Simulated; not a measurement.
## Run report: Be, elastic-constant calculation

Be (P6₃/mmc, 2 atoms in the cell), computed with DFT, revPBE, all-electron LAPW, no spin polarisation.

The structure derives from an entry of the Crystallography Open Database. Figures and captions count atoms from 1; the log counts them from 0 in places.

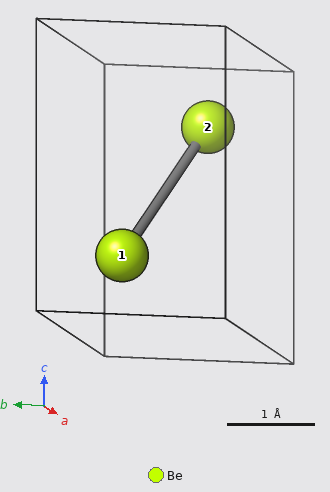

**Figure 1.** The input geometry (ball-and-stick view of the cell of the calculation, seen at an oblique angle; atoms are numbered from 1 in the order of the input). An atom can appear more than once, as a periodic image.

## Input file
```yaml
crystal:
  lattice:
    - [2.22806301952, 0.0, 0.0]
    - [-1.11403150976, 1.92955917614, 0.0]
    - [0.0, 0.0, 3.51232119773]
  atoms:
    - { symbol: Be, position: [0.333333333333, 0.666666666667, 0.25] }
    - { symbol: Be, position: [0.666666666667, 0.333333333333, 0.75] }
kpoints:
  mp_grid: { grid: [24, 24, 14] }
scf:
  occupations: { method: fermi_dirac, width: 0.05 }
  lower_state_search: "off"
hamiltonian:
  xc: revpbe
  pseudopotentials: { kind: all_electron, lapw: { basis_error: 0.001 } }
elastic:
  mode: clamped_ion
  stencil: two_point
  amplitude: 0.005
```

Launch command:
```bash
dft run input.yaml --threads 1 --pin off --max-ram 2560MiB --backend cpu --events-out ev --progress --plain --runs-dir out
```

## Log
```
LAPW: plane waves up to 6.608 Å⁻¹, error target 1.0e-3 eV per atom; small_component_spin mean_spin; Be in spheres of 1.056 Å, 4 of its electrons in bands, Dirac shells [] (how accurate: hamiltonian.pseudopotentials.lapw.basis_error, Limitations)
Engine: dft, aarch64-unknown-linux-gnu
Pseudopotentials: kind: all_electron
Pseudopotential: Be, LAPW, valence charge 4, lapw/all_electron/scalar/gaussian/Be, Koelling and Harmon's equation, gaussian nucleus
Functional definition: revPBE
  parameter kappa = 1.245
  parameter beta = 0.06672455060314922
  exchange = pbe_x(kappa = kappa, mu = beta*pi^2/3)
  correlation = pbe_c(beta = beta)
Crystal: 2 atoms, lattice volume = 15.100 Å³
Basis set: ecut = 166.37570708074105 eV, 73 PW (Γ), exchange–correlation at level 2
Bands: 8, of which v1, the nominal top of the filled ones, is band 4 counted from 1 (3 counted from 0)
Symmetry: 24 space group operations
Space group: P63/mmc (ITA 194), of the structure as read, at distance tolerance 2.5e-5 Å
k-points: 488 of 8064
Non-local potential: Be, projectors of the file, none
Initial density: superposition of atomic densities (chi_scale 0.1, normalization cell)
Initial wavefunctions: plane waves of lowest kinetic energy (no species holds an atomic orbital)
Functional: x = revpbe(κ = 1.245, μ = 0.2195149727645171), c = pbe(β = 0.06672455060314922)
iter 1 solved again at ethr=2.85e-4 eV; its pass at ethr=1.00e-1 eV (dr2=2.28e-2 eV) is discarded
SCF iter   1: F=—  HF=-805.163355 eV  |F-HF|=—  |Δ(HF+E_count)|=         —  Δρ=1.39e-2  dr2=2.28e-2  ethr=2.85e-4  ⟨swp⟩=2.9  Hψ=35036  notcnv=0
preconditioner: auto → none  [metal: Δε(μ)=0.057 eV  Ē_g=13.380 eV  σ=0.050 eV  W_gap=0.27  n_scr=2 (ndim 8)  ℏωp=19.1 eV  f_vac=0.000  D(μ)=0.21/eV (n_scr^D=0)  sad-step TF]
SCF iter   2: F=—  HF=-805.153017 eV  |F-HF|=—  |Δ(HF+E_count)|=   1.03e-2  Δρ=9.05e-3  dr2=9.71e-3  ethr=2.85e-4  ⟨swp⟩=2.0  Hψ=9052  notcnv=0
iter 3 solved again at ethr=8.85e-7 eV; its pass at ethr=1.21e-4 eV (dr2=7.08e-5 eV) is discarded
SCF iter   3: F=—  HF=-805.149758 eV  |F-HF|=—  |Δ(HF+E_count)|=   3.26e-3  Δρ=7.69e-4  dr2=7.02e-5  ethr=8.85e-7  ⟨swp⟩=2.0  Hψ=16965  notcnv=0
SCF iter   4: F=—  HF=-805.149743 eV  |F-HF|=—  |Δ(HF+E_count)|=         —  Δρ=1.72e-5  dr2=2.12e-8  ethr=8.78e-7  ⟨swp⟩=2.0  Hψ=9052  notcnv=0
the basis was enlarged: its passes take 25.9 KiB over the memory plan, 1 of 1 planned eigensolver slots
SCF iter   5: F=—  HF=-805.149744 eV  |F-HF|=—  |Δ(HF+E_count)|=   4.14e-8  Δρ=9.80e-7  dr2=8.36e-11  ethr=2.64e-10  ⟨swp⟩=3.1  Hψ=10055  notcnv=0
SCF iter   6: F=—  HF=-805.149744 eV  |F-HF|=—  |Δ(HF+E_count)|=   1.13e-9  Δρ=6.80e-8  dr2=3.57e-13  ethr=1.04e-12  ⟨swp⟩=2.5  Hψ=9339  notcnv=0
SCF iter   7: F=-805.149744 eV  HF=-805.149744 eV  |F-HF|=6.82e-13  |Δ(HF+E_count)|=  1.28e-10  Δρ=1.63e-9  dr2=2.14e-16  ethr=1.00e-12  ⟨swp⟩=2.0  Hψ=9052  notcnv=0
SCF 1 converged in 7 iterations: F = -805.149744 eV  dr2 = 2.14e-16
Crystal: 2 atoms, lattice volume = 15.025 Å³
Basis set: ecut = 166.932613862117 eV, 73 PW (Γ), exchange–correlation at level 2
Symmetry: 8 space group operations
k-points: 1256 of 8064
Initial density: handed on by an earlier stage of this run
Initial wavefunctions: plane waves of lowest kinetic energy (no species holds an atomic orbital; no wavefunctions were taken with the density)
iter 1 solved again at ethr=1.86e-7 eV; its pass at ethr=1.00e-1 eV (dr2=1.49e-5 eV) is discarded
SCF iter   1: F=—  HF=-805.145131 eV  |F-HF|=—  |Δ(HF+E_count)|=         —  Δρ=3.58e-4  dr2=1.49e-5  ethr=1.86e-7  ⟨swp⟩=5.1  Hψ=111520  notcnv=0
preconditioner: auto → none  [metal: Δε(μ)=0.006 eV  Ē_g=13.430 eV  σ=0.050 eV  W_gap=0.03  n_scr=2 (ndim 8)  ℏωp=19.2 eV  f_vac=0.000  D(μ)=0.20/eV (n_scr^D=0)]
SCF iter   2: F=—  HF=-805.145129 eV  |F-HF|=—  |Δ(HF+E_count)|=   2.10e-6  Δρ=1.64e-4  dr2=3.10e-6  ethr=1.86e-7  ⟨swp⟩=2.0  Hψ=23160  notcnv=0
iter 3 solved again at ethr=9.64e-12 eV; its pass at ethr=3.87e-8 eV (dr2=7.71e-10 eV) is discarded
SCF iter   3: F=—  HF=-805.145128 eV  |F-HF|=—  |Δ(HF+E_count)|=   3.97e-7  Δρ=3.29e-6  dr2=7.80e-10  ethr=9.64e-12  ⟨swp⟩=3.1  Hψ=45898  notcnv=0
SCF iter   4: F=—  HF=-805.145128 eV  |F-HF|=—  |Δ(HF+E_count)|=   1.51e-9  Δρ=2.32e-7  dr2=3.25e-12  ethr=9.64e-12  ⟨swp⟩=2.0  Hψ=23160  notcnv=0
SCF iter   5: F=-805.145128 eV  HF=-805.145128 eV  |F-HF|=3.87e-12  |Δ(HF+E_count)|=  9.66e-12  Δρ=1.23e-8  dr2=9.33e-15  ethr=1.00e-12  ⟨swp⟩=2.0  Hψ=23160  notcnv=0
SCF 2 converged in 5 iterations: F = -805.145128 eV  dr2 = 9.33e-15
Crystal: 2 atoms, lattice volume = 15.176 Å³
Basis set: ecut = 165.82342194092865 eV, 73 PW (Γ), exchange–correlation at level 2
iter 1 solved again at ethr=1.90e-7 eV; its pass at ethr=1.00e-1 eV (dr2=1.52e-5 eV) is discarded
SCF iter   1: F=—  HF=-805.153587 eV  |F-HF|=—  |Δ(HF+E_count)|=         —  Δρ=3.49e-4  dr2=1.44e-5  ethr=1.90e-7  ⟨swp⟩=5.1  Hψ=111504  notcnv=0
preconditioner: auto → none  [metal: Δε(μ)=0.010 eV  Ē_g=13.325 eV  σ=0.050 eV  W_gap=0.05  n_scr=2 (ndim 8)  ℏωp=19.1 eV  f_vac=0.000  D(μ)=0.21/eV (n_scr^D=0)]
SCF iter   2: F=—  HF=-805.153585 eV  |F-HF|=—  |Δ(HF+E_count)|=   2.01e-6  Δρ=1.59e-4  dr2=2.98e-6  ethr=1.80e-7  ⟨swp⟩=2.0  Hψ=23187  notcnv=0
iter 3 solved again at ethr=1.01e-11 eV; its pass at ethr=3.73e-8 eV (dr2=8.04e-10 eV) is discarded
SCF iter   3: F=—  HF=-805.153584 eV  |F-HF|=—  |Δ(HF+E_count)|=   3.64e-7  Δρ=3.35e-6  dr2=8.12e-10  ethr=1.01e-11  ⟨swp⟩=3.0  Hψ=45868  notcnv=0
SCF iter   4: F=—  HF=-805.153584 eV  |F-HF|=—  |Δ(HF+E_count)|=   1.45e-9  Δρ=2.17e-7  dr2=2.79e-12  ethr=1.01e-11  ⟨swp⟩=2.0  Hψ=23187  notcnv=0
SCF iter   5: F=-805.153584 eV  HF=-805.153584 eV  |F-HF|=4.21e-12  |Δ(HF+E_count)|=  1.16e-11  Δρ=1.26e-8  dr2=9.89e-15  ethr=1.00e-12  ⟨swp⟩=2.0  Hψ=23187  notcnv=0
SCF 3 converged in 5 iterations: F = -805.153584 eV  dr2 = 9.89e-15
Basis set: ecut = 166.93261386211705 eV, 73 PW (Γ), exchange–correlation at level 2
iter 1 solved again at ethr=1.93e-7 eV; its pass at ethr=1.00e-1 eV (dr2=1.55e-5 eV) is discarded
SCF iter   1: F=—  HF=-805.144923 eV  |F-HF|=—  |Δ(HF+E_count)|=         —  Δρ=3.54e-4  dr2=1.38e-5  ethr=1.93e-7  ⟨swp⟩=5.1  Hψ=43149  notcnv=0
preconditioner: auto → none  [metal: Δε(μ)=0.056 eV  Ē_g=13.414 eV  σ=0.050 eV  W_gap=0.26  n_scr=2 (ndim 8)  ℏωp=19.2 eV  f_vac=0.000  D(μ)=0.21/eV (n_scr^D=0)]
SCF iter   2: F=—  HF=-805.144923 eV  |F-HF|=—  |Δ(HF+E_count)|=   7.76e-7  Δρ=1.69e-4  dr2=3.09e-6  ethr=1.72e-7  ⟨swp⟩=2.0  Hψ=9038  notcnv=0
iter 3 solved again at ethr=8.23e-12 eV; its pass at ethr=3.87e-8 eV (dr2=6.58e-10 eV) is discarded
SCF iter   3: F=—  HF=-805.144922 eV  |F-HF|=—  |Δ(HF+E_count)|=   1.03e-7  Δρ=2.92e-6  dr2=6.95e-10  ethr=8.23e-12  ⟨swp⟩=3.1  Hψ=17863  notcnv=0
SCF iter   4: F=—  HF=-805.144922 eV  |F-HF|=—  |Δ(HF+E_count)|=   1.63e-9  Δρ=2.96e-7  dr2=5.48e-12  ethr=8.23e-12  ⟨swp⟩=2.0  Hψ=9038  notcnv=0
SCF iter   5: F=-805.144922 eV  HF=-805.144922 eV  |F-HF|=3.41e-12  |Δ(HF+E_count)|=  7.71e-11  Δρ=5.50e-9  dr2=2.21e-15  ethr=1.00e-12  ⟨swp⟩=2.0  Hψ=9038  notcnv=0
SCF 4 converged in 5 iterations: F = -805.144922 eV  dr2 = 2.21e-15
iter 1 solved again at ethr=1.74e-7 eV; its pass at ethr=1.00e-1 eV (dr2=1.39e-5 eV) is discarded
SCF iter   1: F=—  HF=-805.153531 eV  |F-HF|=—  |Δ(HF+E_count)|=         —  Δρ=3.64e-4  dr2=1.48e-5  ethr=1.74e-7  ⟨swp⟩=5.1  Hψ=43227  notcnv=0
preconditioner: auto → none  [metal: Δε(μ)=0.004 eV  Ē_g=13.340 eV  σ=0.050 eV  W_gap=0.02  n_scr=2 (ndim 8)  ℏωp=19.1 eV  f_vac=0.000  D(μ)=0.21/eV (n_scr^D=0)]
SCF iter   2: F=—  HF=-805.153530 eV  |F-HF|=—  |Δ(HF+E_count)|=   9.26e-7  Δρ=1.73e-4  dr2=3.32e-6  ethr=1.74e-7  ⟨swp⟩=2.0  Hψ=9065  notcnv=0
iter 3 solved again at ethr=7.86e-12 eV; its pass at ethr=4.15e-8 eV (dr2=6.29e-10 eV) is discarded
SCF iter   3: F=—  HF=-805.153530 eV  |F-HF|=—  |Δ(HF+E_count)|=   1.70e-7  Δρ=2.88e-6  dr2=6.64e-10  ethr=7.86e-12  ⟨swp⟩=3.1  Hψ=17946  notcnv=0
SCF iter   4: F=—  HF=-805.153530 eV  |F-HF|=—  |Δ(HF+E_count)|=  4.40e-10  Δρ=3.07e-7  dr2=5.99e-12  ethr=7.86e-12  ⟨swp⟩=2.0  Hψ=9065  notcnv=0
SCF iter   5: F=-805.153530 eV  HF=-805.153530 eV  |F-HF|=1.25e-12  |Δ(HF+E_count)|=  2.14e-11  Δρ=5.14e-9  dr2=2.02e-15  ethr=1.00e-12  ⟨swp⟩=2.0  Hψ=9065  notcnv=0
SCF 5 converged in 5 iterations: F = -805.153530 eV  dr2 = 2.02e-15
Basis set: ecut = 166.37640031646447 eV, 73 PW (Γ), exchange–correlation at level 2
Symmetry: 4 space group operations
k-points: 2114 of 8064
iter 1 solved again at ethr=1.91e-8 eV; its pass at ethr=1.00e-1 eV (dr2=1.53e-6 eV) is discarded
SCF iter   1: F=—  HF=-805.149522 eV  |F-HF|=—  |Δ(HF+E_count)|=         —  Δρ=1.21e-4  dr2=1.36e-6  ethr=1.91e-8  ⟨swp⟩=5.9  Hψ=197079  notcnv=0
preconditioner: auto → none  [metal: Δε(μ)=0.055 eV  Ē_g=13.377 eV  σ=0.050 eV  W_gap=0.25  n_scr=2 (ndim 8)  ℏωp=19.1 eV  f_vac=0.000  D(μ)=0.21/eV (n_scr^D=0)]
SCF iter   2: F=—  HF=-805.149522 eV  |F-HF|=—  |Δ(HF+E_count)|=   1.43e-7  Δρ=5.96e-5  dr2=3.31e-7  ethr=1.70e-8  ⟨swp⟩=2.0  Hψ=38946  notcnv=0
iter 3 solved again at ethr=1.00e-12 eV; its pass at ethr=4.14e-9 eV (dr2=1.01e-11 eV) is discarded
SCF iter   3: F=—  HF=-805.149522 eV  |F-HF|=—  |Δ(HF+E_count)|=   5.27e-8  Δρ=4.34e-7  dr2=1.07e-11  ethr=1.00e-12  ⟨swp⟩=3.0  Hψ=77538  notcnv=0
SCF iter   4: F=—  HF=-805.149522 eV  |F-HF|=—  |Δ(HF+E_count)|=  4.90e-11  Δρ=5.86e-8  dr2=1.47e-13  ethr=1.00e-12  ⟨swp⟩=2.0  Hψ=38946  notcnv=0
SCF iter   5: F=-805.149522 eV  HF=-805.149522 eV  |F-HF|=3.41e-13  |Δ(HF+E_count)|=  1.59e-12  Δρ=3.22e-9  dr2=4.16e-15  ethr=1.00e-12  ⟨swp⟩=2.0  Hψ=38946  notcnv=0
SCF 6 converged in 5 iterations: F = -805.149522 eV  dr2 = 4.16e-15
iter 1 solved again at ethr=2.56e-8 eV; its pass at ethr=1.00e-1 eV (dr2=2.05e-6 eV) is discarded
SCF iter   1: F=—  HF=-805.149522 eV  |F-HF|=—  |Δ(HF+E_count)|=         —  Δρ=1.21e-4  dr2=1.36e-6  ethr=2.56e-8  ⟨swp⟩=5.8  Hψ=195587  notcnv=0
SCF iter   2: F=—  HF=-805.149522 eV  |F-HF|=—  |Δ(HF+E_count)|=   1.44e-7  Δρ=5.96e-5  dr2=3.31e-7  ethr=1.70e-8  ⟨swp⟩=2.0  Hψ=38946  notcnv=0
iter 3 solved again at ethr=1.00e-12 eV; its pass at ethr=4.14e-9 eV (dr2=9.48e-12 eV) is discarded
SCF iter   3: F=—  HF=-805.149522 eV  |F-HF|=—  |Δ(HF+E_count)|=   5.28e-8  Δρ=4.22e-7  dr2=1.00e-11  ethr=1.00e-12  ⟨swp⟩=3.0  Hψ=77911  notcnv=0
SCF iter   4: F=—  HF=-805.149522 eV  |F-HF|=—  |Δ(HF+E_count)|=  3.80e-11  Δρ=5.92e-8  dr2=2.22e-13  ethr=1.00e-12  ⟨swp⟩=2.0  Hψ=38946  notcnv=0
SCF iter   5: F=—  HF=-805.149522 eV  |F-HF|=—  |Δ(HF+E_count)|=  6.82e-13  Δρ=1.85e-8  dr2=1.43e-13  ethr=1.00e-12  ⟨swp⟩=2.0  Hψ=38946  notcnv=0
SCF iter   6: F=-805.149522 eV  HF=-805.149522 eV  |F-HF|=1.14e-13  |Δ(HF+E_count)|=  6.82e-13  Δρ=9.70e-10  dr2=4.30e-17  ethr=1.00e-12  ⟨swp⟩=2.0  Hψ=38946  notcnv=0
SCF 7 converged in 6 iterations: F = -805.149522 eV  dr2 = 4.30e-17
SCF converged after 7 iterations
Free energy (F): -805.149744 eV
Harris-Foulkes:  -805.149744 eV  (|F-HF|=6.82e-13)
Internal energy: -805.148067 eV  (E = F + TS)
E sigma→0 (E₀):  -805.148905 eV
Entropy (-TS):   -0.001676 eV (-0.838 meV/atom)
Fermi energy:    9.130210 eV
--- Per-component energies (eV) ---
  E_band       = -348.069460
  E_kinetic    = 802.687317
  E_xc         = -160.917233
  E_electrostatic = -1446.918151  (all electrons and nuclei)
  E_smearing   = -0.001676  (= −TS)
  E_closure    = 0.000000  (closes the sum)
  E_atoms      = -798.236233  (free atoms, spherical and without spin; not in F)
  Σ components = -805.149744   (vs F -805.149744, Δ=0.00e0)
  Basis errors (estimates in eV, not in F): energy 7.5e-4 per atom: plane waves 7.1e-4 (4.0e-4 summed), levels above the bands 2.6e-94, relativity 1.6e-9, radial functions 3.8e-5, core shells 0.0e0; eigenvalues (radial functions only) 6.9e-6; not estimated: angular momenta, meshes, grids; target (lapw.basis_error) 1.0e-3; muffin-tin radii Be 1.056 Å
--- Forces (eV/Å), atoms counted from 1 ---
  atom   1  Be     0.00000000     0.00000000     0.00000000
  atom   2  Be     0.00000000    -0.00000000    -0.00000000
  max |Σ_I F_I| component: 1.85e-17 eV/Å
--- Stress (GPa, compression-positive) ---
        8.969237      -0.000000       0.000000
        0.000000       8.969237       0.000000
        0.000000       0.000000       9.127206
  P = ⅓ Tr σ = 9.0219 GPa (90.219 kbar)
--- Band table (eV; the first three rows and the last of 488) ---
  k-point 0: bands = ["-90.9988", "-90.9658", "-2.4922", "4.5394", "10.3797", "25.9185", "25.9185", "28.8688"]
  k-point 1: bands = ["-90.9983", "-90.9662", "-2.4471", "4.2671", "10.7593", "25.9609", "25.9609", "28.8569"]
  k-point 2: bands = ["-90.9971", "-90.9675", "-2.3118", "3.6038", "11.7436", "26.0864", "26.0864", "28.8147"]
  k-point 487: bands = ["-90.9635", "-90.9635", "7.9957", "7.9957", "9.5072", "9.5072", "15.8275", "15.8275"]
--- Elastic constants: 3 strain directions × 2 members + reference (group order 24) ---
  dense FFT box of the reference and of every strained cell: 10×10×16
  strains applied: 11, 33, 23; error gains: componentwise 1.00 (the most a stress slope's error grows in a printed constant), spectral 1.41 (1 for all six strains in a standard setting)
  C = ∂σ_k/∂η_j (tension-positive GPa; Voigt order 11 22 33 23 13 12):
       329.641     75.820     19.551      0.000      0.000      0.000
        75.820    329.641     19.551      0.000      0.000      0.000
        19.384     19.384    438.800     -0.000     -0.000      0.000
        -0.000      0.000     -0.000    183.554     -0.000     -0.000
         0.000     -0.000     -0.000     -0.000    183.554      0.000
        -0.000      0.000     -0.000     -0.000     -0.000    126.911
  reference stress σ⁰ (GPa):     -8.969     -8.969     -9.127     -0.000     -0.000      0.000
  no Pulay correction (none for the plane-wave cutoff is built on LAPW): the batch's stresses and constants are at fixed plane waves
  C* (energy form; C + prestress term) asymmetry max|C*_kj − C*_jk| = 3.256e-1 GPa — a small one proves nothing (zero by symmetry where the batch's group is 432, −43m or m−3m); a large one is finite-difference/SCF noise where every solve meets its electron count
  moduli (Voigt/Reuss/Hill, GPa): K = 147.51/147.00/147.25   G = 164.36/157.97/161.17   E = 354.26   ν = 0.099
  mechanically stable: yes (min eigenvalue of sym C = 126.91 GPa)
  where every solve meets its electron count the energy-path curvature estimates C_jj along a normal strain and C_jj − ¼(σ⁰_aa + σ⁰_bb) along a shear (ab), closely only under elastic.basis: deformed
  strain η (Voigt 11):  stress-route row diagonal C_11 = 329.64 GPa, energy-path curvature d²(F+E_count)/dδ²/Ω₀ = 328.57 GPa
         δ    σ_11 (GPa)             F (eV)   n_scf  n_hpsi   n_pw
    -5.000e-3     -10.6260        -805.1451285       5  239236     81
     5.000e-3      -7.3296        -805.1535844       5  239265     81
  strain η (Voigt 33):  stress-route row diagonal C_33 = 438.80 GPa, energy-path curvature d²(F+E_count)/dδ²/Ω₀ = 439.14 GPa
         δ    σ_33 (GPa)             F (eV)   n_scf  n_hpsi   n_pw
    -5.000e-3     -11.3369        -805.1449224       5   92920     81
     5.000e-3      -6.9489        -805.1535299       5   93160     81
  strain η (Voigt 23):  stress-route row diagonal C_44 = 183.55 GPa, energy-path curvature d²(F+E_count)/dδ²/Ω₀ = 188.10 GPa
         δ    σ_23 (GPa)             F (eV)   n_scf  n_hpsi   n_pw
    -5.000e-3      -0.9178        -805.1495219       5  411973     81
     5.000e-3       0.9178        -805.1495219       6  449812     81
```

## File elastic.tsv
```
# convention: tension-positive GPa; Voigt order 11 22 33 23 13 12; engineering shear strains; stresses and constants hold the Pulay correction, whose part of sigma0, of c and of each member's stress the lines and columns named pulay_correction_..._gpa give (of
# sigma0_gpa = -8.9692372310e0 -8.9692372310e0 -9.1272055403e0 -7.4115557858e-16 -2.5940445250e-15 0.0000000000e0
# pulay_correction_withheld = augmented_plane_waves
# c_energy_asymmetry_gpa = 3.2560578202e-1
# group_order = 24
# error_gain_componentwise = 1.0000000000e0	error_gain_spectral = 1.4142135624e0
# k_voigt_gpa = 1.4751022415e2	k_reuss_gpa = 1.4699606099e2	k_hill_gpa = 1.4725314257e2
# g_voigt_gpa = 1.6435907484e2	g_reuss_gpa = 1.5797326560e2	g_hill_gpa = 1.6116617022e2
# youngs_gpa = 3.5425602446e2	poisson = 9.9039655708e-2
# min_eigenvalue_gpa = 1.2691095006e2	stable = true
# k	c_k1_gpa	c_k2_gpa	c_k3_gpa	c_k4_gpa	c_k5_gpa	c_k6_gpa	c_energy_k1_gpa	c_energy_k2_gpa	c_energy_k3_gpa	c_energy_k4_gpa	c_energy_k5_gpa	c_energy_k6_gpa	pulay_correction_c_k1_gpa	pulay_correction_c_k2_gpa	pulay_correction_c_k3_gpa	pulay_correction_c_k4_gpa	pu
```

## Key numbers

```csv
quantity,value
outcome,converged
space group (tolerance 0.01 Å),P6₃/mmc (194)
electrons in bands (core shells apart),8
free energy,−805.1497 eV
Fermi energy,9.130 eV
pressure,9.02 GPa
largest force (length of the vector),under 0.001 eV/Å
hardware,"1 thread of Arm Neoverse V2, 24 GiB of memory available, shared host"
wall time,2.1 min
peak memory,0.85 GiB
```

Settings chosen away from the usual ones: hamiltonian.xc = "revpbe", scf.lower_state_search = "off". The cell is under a pressure of 9.0 GPa at this level, so it is not at its equilibrium volume.
